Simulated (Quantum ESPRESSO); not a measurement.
# TePb (Fm-3m): converging a phonon run, part 2 of 5

Aim: how the phonons of TePb (Fm-3m) move with one setting, and at what cost.

Quantum ESPRESSO 7.5; DFT LDA, scalar-relativistic, plane waves, GBRV ultrasoft pseudopotentials.

So far. Step 2 (A probe with smearing): A gap of 0.62 eV opens on this mesh, so the crystal is taken as an insulator; the start stands at -1.8 GPa. Step 4 (Ground state): The cell stands at 0.02 GPa, close enough for phonons. The relaxed cell has a = 6.374 Å (conventional setting).

## Step 5: Zone-centre response

At q = 0 one unit cell holds all displacements; symmetry groups them into irreducible representations that are solved one by one. The response to a field gives ε∞ and the Born charges, which polar modes need.

The input, ph.in:

```
phonons
&INPUTPH
  prefix = 'x'
  outdir = './tmp'
  fildyn = 'g.dyn'
  tr2_ph = 1.0d-18
  epsil  = .true.
/
0.000000000000 0.000000000000 0.000000000000
```

Started as:

```
> OMP_NUM_THREADS=1 mpirun -n 2 ph.x -nk 2 -in ph.in > ph.out
```

The log of the run:

```text
[banners, grids, parts of the stress and lines that vanish by symmetry left out]
[banner, memory and clock lines left out]
Program PHONON v.7.5

     ./tmp/x.save/

     IMPORTANT: XC functional enforced from input :
     Exchange-correlation= PZ
                           (   1   1   0   0   0   0   0)
     Any further DFT definition will be discarded
     Please, verify this is what you really want

     G-vector sticks info

     Check: negative core charge=   -0.000002

     negative rho (up, down):  1.605E-02 0.000E+00
     Reading collected, re-writing distributed wavefunctions in ./tmp/

     Number and degeneracy of irreps per q-point
       N         xq(1)         xq(2)         xq(3)   N irreps
       1   0.000000000   0.000000000   0.000000000       2
        3   3

     Calculation of q =    0.0000000   0.0000000   0.0000000

     phonons

     bravais-lattice index     =            0
     lattice parameter (alat)  =       8.5170  a.u.
     unit-cell volume          =     436.8657 (a.u.)^3
     number of atoms/cell      =            2
     number of atomic types    =            2
     kinetic-energy cut-off    =      40.0000  Ry
     charge density cut-off    =     240.0000  Ry
     convergence threshold     =      1.0E-18
     beta                      =       0.7000
     number of iterations used =            4
     Exchange-correlation= PZ
                           (   1   1   0   0   0   0   0)

     celldm(1)=    8.51702  celldm(2)=    0.00000  celldm(3)=    0.00000
     celldm(4)=    0.00000  celldm(5)=    0.00000  celldm(6)=    0.00000

     crystal axes: (cart. coord. in units of alat)
               a(1) = ( -0.7071  0.0000  0.7071 )
               a(2) = (  0.0000  0.7071  0.7071 )
               a(3) = ( -0.7071  0.7071  0.0000 )

     reciprocal axes: (cart. coord. in units 2 pi/alat)
               b(1) = ( -0.7071 -0.7071  0.7071 )
               b(2) = (  0.7071  0.7071  0.7071 )
               b(3) = ( -0.7071  0.7071 -0.7071 )

     Atoms inside the unit cell:

     Cartesian axes

     site n.  atom      mass           positions (alat units)
        1  Te    127.6000   tau(    1) = (   -0.70711    0.70711    0.70711  )
        2  Pb    207.2000   tau(    2) = (    0.00000    0.00000    0.00000  )

     Computing dynamical matrix for
                    q = (   0.0000000   0.0000000   0.0000000 )

     49 Sym.Ops. (with q -> -q+G )

     G cutoff =  440.9880  (  27317 G-vectors)     FFT grid: ( 45, 45, 45)
     G cutoff =  293.9920  (  15009 G-vectors)  smooth grid: ( 36, 36, 36)
     number of k points=    16
                       cart. coord. in units 2pi/alat
        k(    1) = (   0.0000000   0.0000000   0.0000000), wk =   0.0092593
        k(    2) = (  -0.1178511   0.1178511  -0.1178511), wk =   0.0740741
        k(    3) = (  -0.2357023   0.2357023  -0.2357023), wk =   0.0740741
        [... further k-points left out ...]

     PseudoPot. # 1 for Te read from file:
     ./pseudo/Te.upf
     Pseudo is Ultrasoft + core correction, Zval =  6.0
     Using radial grid of  891 points,  5 beta functions with:
                l(1) =   0
                l(2) =   0
                l(3) =   1
                l(4) =   1
                l(5) =   2
     Q(r) pseudized with  6 coefficients,  rinner =    1.800   1.800   1.800
                                                       1.800   1.800

     PseudoPot. # 2 for Pb read from file:
     ./pseudo/Pb.upf
     Pseudo is Ultrasoft + core correction, Zval = 14.0
     Using radial grid of  899 points,  6 beta functions with:
                l(1) =   0
                l(2) =   0
                l(3) =   1
                l(4) =   1
                l(5) =   2
                l(6) =   2
     Q(r) pseudized with  6 coefficients,  rinner =    1.000   1.000   1.000
                                                       1.000   1.000

     Mode symmetry, O_h (m-3m)  point group:

     Electric field:
     Dielectric constant
     Born effective charges as d Force / d E

     Atomic displacements:
     There are    2 irreducible representations

     Representation     1      3 modes -  To be done

     Representation     2      3 modes -  To be done

     Alpha used in Ewald sum =   2.3000

     negative rho (up, down):  1.605E-02 0.000E+00

     Electric Fields Calculation

      iter #   1   av.it.:   7.7
      thresh= 1.000E-02 alpha_mix =  0.700 |ddv_scf|^2 =  3.543E-07

      iter #   2   av.it.:  15.3
      thresh= 5.952E-05 alpha_mix =  0.700 |ddv_scf|^2 =  5.794E-08

      iter #   3   av.it.:  15.2
      thresh= 2.407E-05 alpha_mix =  0.700 |ddv_scf|^2 =  2.911E-09

      iter #   4   av.it.:  15.0
      thresh= 5.395E-06 alpha_mix =  0.700 |ddv_scf|^2 =  7.581E-11

      iter #   5   av.it.:  15.2
      thresh= 8.707E-07 alpha_mix =  0.700 |ddv_scf|^2 =  6.143E-13

      iter #   6   av.it.:  14.8
      thresh= 7.838E-08 alpha_mix =  0.700 |ddv_scf|^2 =  1.438E-15

      iter #   7   av.it.:  15.7
      thresh= 3.792E-09 alpha_mix =  0.700 |ddv_scf|^2 =  5.092E-17

      iter #   8   av.it.:  15.8
      thresh= 7.136E-10 alpha_mix =  0.700 |ddv_scf|^2 =  2.642E-19

     End of electric fields calculation

          Dielectric constant in cartesian axis

          (      39.406279359      -0.000000000      -0.000000000 )
          (      -0.000000000      39.406279359       0.000000000 )
          (      -0.000000000       0.000000000      39.406279359 )

          Effective charges (d Force / dE) in cartesian axis without acoustic sum rule applied (asr)

           atom    1  Te    Mean Z*:       -5.72971
      Ex  (       -5.72971        0.00000        0.00000 )
      Ey  (        0.00000       -5.72971        0.00000 )
      Ez  (        0.00000        0.00000       -5.72971 )
           atom    2  Pb    Mean Z*:        5.66095
      Ex  (        5.66095        0.00000        0.00000 )
      Ey  (        0.00000        5.66095       -0.00000 )
      Ez  (        0.00000       -0.00000        5.66095 )

          Effective charges Sum: Mean:       -0.06876
             -0.06876        0.00000        0.00000
              0.00000       -0.06876        0.00000
              0.00000        0.00000       -0.06876

          Effective charges (d Force / dE) in cartesian axis with asr applied:
           atom    1  Te    Mean Z*:       -5.69533
      E*x (       -5.69533       -0.00000        0.00000 )
      E*y (       -0.00000       -5.69533        0.00000 )
      E*z (        0.00000        0.00000       -5.69533 )
           atom    2  Pb    Mean Z*:        5.69533
      E*x (        5.69533        0.00000       -0.00000 )
      E*y (        0.00000        5.69533       -0.00000 )
      E*z (       -0.00000       -0.00000        5.69533 )

     Representation #   1 modes #   1   2   3

     Self-consistent Calculation

      iter #   1   av.it.:   8.5
      thresh= 1.000E-02 alpha_mix =  0.700 |ddv_scf|^2 =  1.587E-06

      iter #   2   av.it.:  16.4
      thresh= 1.260E-04 alpha_mix =  0.700 |ddv_scf|^2 =  6.198E-07

      iter #   3   av.it.:  15.7
      thresh= 7.873E-05 alpha_mix =  0.700 |ddv_scf|^2 =  3.994E-10

      iter #   4   av.it.:  16.6
      thresh= 1.999E-06 alpha_mix =  0.700 |ddv_scf|^2 =  2.069E-11

      iter #   5   av.it.:  16.7
      thresh= 4.549E-07 alpha_mix =  0.700 |ddv_scf|^2 =  7.842E-13

      iter #   6   av.it.:  16.1
      thresh= 8.856E-08 alpha_mix =  0.700 |ddv_scf|^2 =  1.371E-15

[...]
End of self-consistent calculation

     Convergence has been achieved

     Representation #   2 modes #   4   5   6

     Self-consistent Calculation

[...]
iter #   2   av.it.:  15.3
      thresh= 1.716E-05 alpha_mix =  0.700 |ddv_scf|^2 =  5.050E-09

      iter #   3   av.it.:  15.7
      thresh= 7.106E-06 alpha_mix =  0.700 |ddv_scf|^2 =  2.653E-10

      iter #   4   av.it.:  16.0
      thresh= 1.629E-06 alpha_mix =  0.700 |ddv_scf|^2 =  8.728E-12

      iter #   5   av.it.:  16.1
      thresh= 2.954E-07 alpha_mix =  0.700 |ddv_scf|^2 =  3.891E-14

      iter #   6   av.it.:  15.8
      thresh= 1.973E-08 alpha_mix =  0.700 |ddv_scf|^2 =  6.498E-16

      iter #   7   av.it.:  15.9
      thresh= 2.549E-09 alpha_mix =  0.700 |ddv_scf|^2 =  9.170E-18

      iter #   8   av.it.:  16.4
      thresh= 3.028E-10 alpha_mix =  0.700 |ddv_scf|^2 =  7.586E-20

     End of self-consistent calculation

     Convergence has been achieved

     Number of q in the star =    1
     List of q in the star:
          1   0.000000000   0.000000000   0.000000000

          Dielectric constant in cartesian axis

          (      39.406279359      -0.000000000      -0.000000000 )
          (      -0.000000000      39.406279359       0.000000000 )
          (      -0.000000000       0.000000000      39.406279359 )

          Effective charges (d Force / dE) in cartesian axis without acoustic sum rule applied (asr)

           atom    1  Te    Mean Z*:       -5.72971
      Ex  (       -5.72971        0.00000        0.00000 )
      Ey  (        0.00000       -5.72971        0.00000 )
      Ez  (        0.00000        0.00000       -5.72971 )
           atom    2  Pb    Mean Z*:        5.66095
      Ex  (        5.66095        0.00000        0.00000 )
      Ey  (        0.00000        5.66095       -0.00000 )
      Ez  (        0.00000       -0.00000        5.66095 )

          Effective charges Sum: Mean:       -0.06876
             -0.06876        0.00000        0.00000
              0.00000       -0.06876        0.00000
              0.00000        0.00000       -0.06876

          Effective charges (d Force / dE) in cartesian axis with asr applied:
           atom    1  Te    Mean Z*:       -5.69533
      E*x (       -5.69533       -0.00000        0.00000 )
      E*y (       -0.00000       -5.69533        0.00000 )
      E*z (        0.00000        0.00000       -5.69533 )
           atom    2  Pb    Mean Z*:        5.69533
      E*x (        5.69533        0.00000       -0.00000 )
      E*y (        0.00000        5.69533       -0.00000 )
      E*z (       -0.00000       -0.00000        5.69533 )

     Diagonalizing the dynamical matrix

     q = (    0.000000000   0.000000000   0.000000000 )

 **************************************************************************
     freq (    1) =      -0.142093 [THz] =      -4.739717 [cm-1]
     freq (    2) =      -0.142093 [THz] =      -4.739717 [cm-1]
     freq (    3) =      -0.142093 [THz] =      -4.739717 [cm-1]
     freq (    4) =       0.987901 [THz] =      32.952837 [cm-1]
     freq (    5) =       0.987901 [THz] =      32.952837 [cm-1]
     freq (    6) =       0.987901 [THz] =      32.952837 [cm-1]
 **************************************************************************

     Mode symmetry, O_h (m-3m)  point group:

     freq (   1-   3) =         -4.7  [cm-1]   --> T_1u G_15  G_4- I
     freq (   4-   6) =         33.0  [cm-1]   --> T_1u G_15  G_4- I
```

It took 57 s on 2 MPI ranks of Intel Xeon Platinum 8488C (Sapphire Rapids), shared host; 1.9 min of CPU time.

This step gave:

```
miss of the charge sum rule                                       : 0.06876 e
largest acoustic frequency at the zone centre before the sum rule : -4.74 cm⁻¹
highest optical zone-centre mode (no LO-TO term)                  : 32.95 cm⁻¹
lowest optical zone-centre mode                                   : 32.95 cm⁻¹
mean high-frequency dielectric constant                           : 39.41
largest Born charge in size (third of the trace)                  : 5.730 e
```

Born charge (rows field, columns displacement), before the sum rule (e), principal values of the symmetric part by kind of site:

```tsv
atom	atoms with these values	low	middle	high	mean
Te1	1	-5.73	-5.73	-5.73	-5.73
Pb2	1	5.66	5.66	5.66	5.66
```

In full for Pb2:

```
5.66 0.00 0.00
0.00 5.66 0.00
0.00 0.00 5.66
```

High-frequency dielectric tensor:

```
39.41  0.00  0.00
 0.00 39.41  0.00
 0.00  0.00 39.41
```

The acoustic modes at Γ come out as far as 4.7 cm⁻¹ from zero, where they should vanish, a small numerical error; the Born charges miss their sum rule by 0.069 e, too much: mesh or cutoff is short for the field response.

## Step 6: Zone-centre analysis

A rigid shift of the crystal must cost nothing, but grids and finite bases break this; the acoustic sum rule is imposed before the matrix is diagonalised again. With Born charges the intensities follow, and the static dielectric tensor.

The input, dynmat.in:

```
&INPUT
  fildyn = 'g.dyn'
  asr    = 'simple'
  fileig = 'dynmat.eig'
  lperm  = .true.
/
```

Started as:

```
> dynmat.x -in dynmat.in > dynmat.out
```

The log of the run:

```text
[banner, memory and clock lines left out]
Program DYNMAT v.7.5

     Reading Dynamical Matrix from file g.dyn
     ...Force constants read
     ...epsilon and Z* read
     A direction for q was not specified:TO-LO splitting will be absent

     Polarizability (A^3 units)
     multiply by 0.072453 for Clausius-Mossotti correction
       197.853489   -0.000000   -0.000000
        -0.000000  197.853489    0.000000
        -0.000000    0.000000  197.853489

     IR activities are in (D/A)^2/amu units

# mode   [cm-1]    [THz]      IR
    1     -0.00   -0.0000    0.0000
    2      0.00    0.0000    0.0000
    3      0.00    0.0000    0.0000
    4     33.27    0.9975    9.4766
    5     33.27    0.9975    9.4766
    6     33.27    0.9975    9.4766

Electronic dielectric permittivity tensor (relative, adimensional)
        39.406279   -0.000000   -0.000000
        -0.000000   39.406279    0.000000
        -0.000000    0.000000   39.406279

 ... with zone-center polar mode contributions
       321.416846   -0.000000    0.000000
        -0.000000  321.416846   -0.000000
         0.000000   -0.000000  321.416846
```

It took 0.65 s on 1 thread.

This step gave:

```yaml
highest_optical_zone_centre_mode_no_lo_to_term: 33.27 cm⁻¹
lowest_optical_zone_centre_mode: 33.27 cm⁻¹
mean_static_dielectric_constant: 321.4
```

Unit eigenvectors of the mass-weighted matrix after the sum rule; no LO-TO term. Modes at Γ, with each element's share of the kinetic energy:

```tsv
mode	frequency (cm⁻¹)	symmetry	Te %	Pb %
1	0.0	acoustic	38	62
2	0.0	acoustic	38	62
3	0.0	acoustic	38	62
4	33.3	T1u	62	38
5	33.3	T1u	62	38
6	33.3	T1u	62	38
```

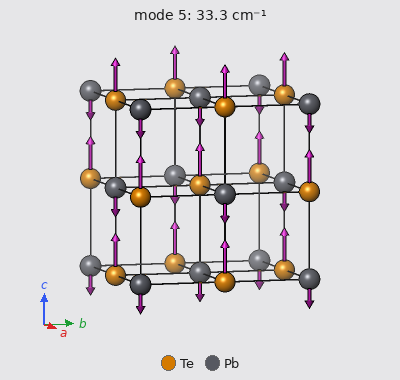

Displacement patterns of mode 5 at Γ; arrows are exaggerated. Some periodic images of atoms are drawn too.

Degenerate modes summed, no LO-TO term. Infrared lines, with heights relative to the strongest:

```tsv
position (cm⁻¹)	lines merged	label	IR intensity, relative
33	3	T1u	100
```

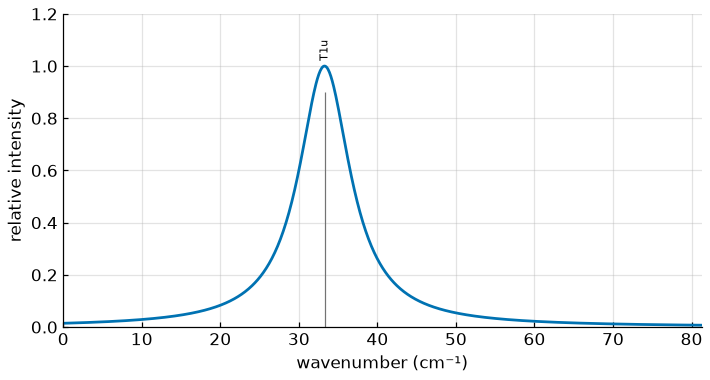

The infrared spectrum, broadened with Lorentzians of width 8 cm⁻¹; bars mark the lines.

Static dielectric tensor (ions relaxed, fixed cell):

```
321.4   0.0   0.0
  0.0 321.4   0.0
  0.0   0.0 321.4
```

The rule also moves an optical mode by 0.3 cm⁻¹.

## Step 7: The LO-TO splitting (1 0 0)

A longitudinal polar mode sets up a macroscopic field that stiffens it; the term hangs on the direction from which q goes to zero.

The input, dynmat.in:

```
&INPUT
  fildyn = 'g.dyn'
  asr    = 'simple'
  fileig = 'dynmat.eig'
  q(1)   = 1.0
  q(2)   = 0.0
  q(3)   = 0.0
/
```

Started as:

```
> dynmat.x -in dynmat.in > dynmat.out
```

The log of the run:

```text
[banner, memory and clock lines left out]
Program DYNMAT v.7.5

     Reading Dynamical Matrix from file g.dyn
     ...Force constants read
     ...epsilon and Z* read

     Polarizability (A^3 units)
     multiply by 0.072453 for Clausius-Mossotti correction
       197.853489   -0.000000   -0.000000
        -0.000000  197.853489    0.000000
        -0.000000    0.000000  197.853489

     IR activities are in (D/A)^2/amu units

# mode   [cm-1]    [THz]      IR
    1      0.00    0.0000    0.0000
    2      0.00    0.0000    0.0000
    3      0.00    0.0000    0.0000
    4     33.27    0.9975    9.4766
    5     33.27    0.9975    9.4766
    6     95.03    2.8488    9.4766
```

Wall time 0.61 s (1 thread).

Read from the output:

| Item | Value |
| --- | --- |
| highest mode moved by the LO-TO term | 95.03 cm⁻¹ |

Zone-centre frequencies as printed; negative means imaginary. Modes:

```tsv
mode	frequency (cm⁻¹)
1	0
2	0
3	0
4	33.27
5	33.27
6	95.03
```

The field moves one mode, from 33 to 95 cm⁻¹; the others stay.

## Step 8: Self-consistent run for the response, k mesh 2×2×2

The response is a sum over the zone, so the k mesh is scanned at a fixed cell.

The input, scf.in:

```
&CONTROL
  calculation = 'scf'
  prefix      = 'x'
  outdir      = './tmp'
  pseudo_dir  = './pseudo'
  tprnfor     = .true.
  tstress     = .true.
/
&SYSTEM
  ibrav       = 0
  nat         = 2
  ntyp        = 2
  ecutwfc     = 40.0
  ecutrho     = 240.0
  occupations = 'fixed'
  nbnd        = 12
/
&ELECTRONS
  conv_thr         = 1.0d-12
  mixing_beta      = 0.7
  electron_maxstep = 100
/
ATOMIC_SPECIES
 Te    127.6000  Te.upf
 Pb    207.2000  Pb.upf
CELL_PARAMETERS angstrom
    -3.186939221    0.000000000    3.186939221
     0.000000000    3.186939221    3.186939221
    -3.186939221    3.186939221    0.000000000
ATOMIC_POSITIONS crystal
 Te     0.500000000   0.500000000   0.500000000
 Pb     0.000000000   0.000000000   0.000000000
K_POINTS automatic
 2 2 2 0 0 0
```

Started as:

```
> OMP_NUM_THREADS=1 mpirun -n 2 pw.x -nk 2 -in scf.in > scf.out
```

The log of the run:

```text
[banners, grids, parts of the stress and lines that vanish by symmetry left out]
[banner, memory and clock lines left out]
Program PWSCF v.7.5

[...]
kinetic-energy cutoff     =      40.0000  Ry
     charge density cutoff     =     240.0000  Ry
     scf convergence threshold =      1.0E-12
[...]
Exchange-correlation= SLA  PZ   NOGX NOGC
                           (   1   1   0   0   0   0   0)
[...]
48 Sym. Ops., with inversion, found
[...]
number of k points=     3
[...]
c_bands:  2 eigenvalues not converged
     c_bands:  2 eigenvalues not converged
[...]
End of self-consistent calculation
[...]
highest occupied, lowest unoccupied level (ev):     7.9383    8.2944
!    total energy              =    -190.48373217 Ry
[...]
convergence has been achieved in  12 iterations
[...]
atom    1 type  1   force =     0.00000000   -0.00000000   -0.00000000
     atom    2 type  2   force =    -0.00000000    0.00000000    0.00000000
     Total force =     0.000000     Total SCF correction =     0.000000
[...]
total   stress  (Ry/bohr**3)                   (kbar)     P=       85.88
[...]
XML data file, charge density, pseudopotentials, collected wavefunctions
```

It took 4 s on 2 MPI ranks.

## Step 9: Linear response at Γ, k mesh 2×2×2

It starts from a fresh copy of the ground state of step 8.

ph.in: that of step 5 with these lines changed.

```diff
@@ -4,3 +4,3 @@
   outdir = './tmp'
-  fildyn = 'g.dyn'
+  fildyn = 's.dyn'
   tr2_ph = 1.0d-18
```

Started as:

```
> OMP_NUM_THREADS=1 mpirun -n 2 ph.x -nk 2 -in ph.in > ph.out
```

The log of the run:

```text
[banners, grids, parts of the stress and lines that vanish by symmetry left out]
[banner, memory and clock lines left out]
Program PHONON v.7.5

[...]
Exchange-correlation= PZ
                           (   1   1   0   0   0   0   0)
[...]
kinetic-energy cut-off    =      40.0000  Ry
     charge density cut-off    =     240.0000  Ry
     convergence threshold     =      1.0E-18
[...]
Exchange-correlation= PZ
                           (   1   1   0   0   0   0   0)
[...]
q = (   0.0000000   0.0000000   0.0000000 )
     49 Sym.Ops. (with q -> -q+G )
     G cutoff =  440.9880  (  27317 G-vectors)     FFT grid: ( 45, 45, 45)
     G cutoff =  293.9920  (  15009 G-vectors)  smooth grid: ( 36, 36, 36)
     number of k points=     3
[...]
Mode symmetry, O_h (m-3m)  point group:
[...]
Dielectric constant
[...]
End of electric fields calculation
          Dielectric constant in cartesian axis
[...]
Ey  (        0.00000      -37.32287       -0.00000 )
      Ez  (        0.00000       -0.00000      -37.32287 )
           atom    2  Pb    Mean Z*:       11.30115
      Ex  (       11.30115       -0.00000       -0.00000 )
      Ey  (       -0.00000       11.30115        0.00000 )
      Ez  (       -0.00000       -0.00000       11.30115 )
          Effective charges Sum: Mean:      -26.02172
[...]
Effective charges (d Force / dE) in cartesian axis with asr applied:
           atom    1  Te    Mean Z*:      -24.31201
[...]
atom    2  Pb    Mean Z*:       24.31201
[...]
q = (    0.000000000   0.000000000   0.000000000 )
[...]
freq (    1) =      -6.690882 [THz] =    -223.183795 [cm-1]
     freq (    2) =      -6.690882 [THz] =    -223.183795 [cm-1]
     freq (    3) =      -6.690882 [THz] =    -223.183795 [cm-1]
     freq (    4) =      -0.153460 [THz] =      -5.118866 [cm-1]
     freq (    5) =      -0.153460 [THz] =      -5.118866 [cm-1]
     freq (    6) =      -0.153460 [THz] =      -5.118866 [cm-1]
[...]
Mode symmetry, O_h (m-3m)  point group:
     freq (   1-   3) =       -223.2  [cm-1]   --> T_1u G_15  G_4- I
     freq (   4-   6) =         -5.1  [cm-1]   --> T_1u G_15  G_4- I
```

It took 26 s on 2 MPI ranks; 51 s of CPU time.

(Continued in part 3 of 5.)

[Host names and launcher messages were left out of these logs when they were recorded.]

[Logs are printed without paths, hosts, clocks, repeated set-up lines and the standing remarks that a program may print on its own settings, such as how far it seeks lower states.]

[Hosts, paths, dates, database ids (printed as entryN), source tags and the programs' standing remarks are cut or masked in the printed files.]
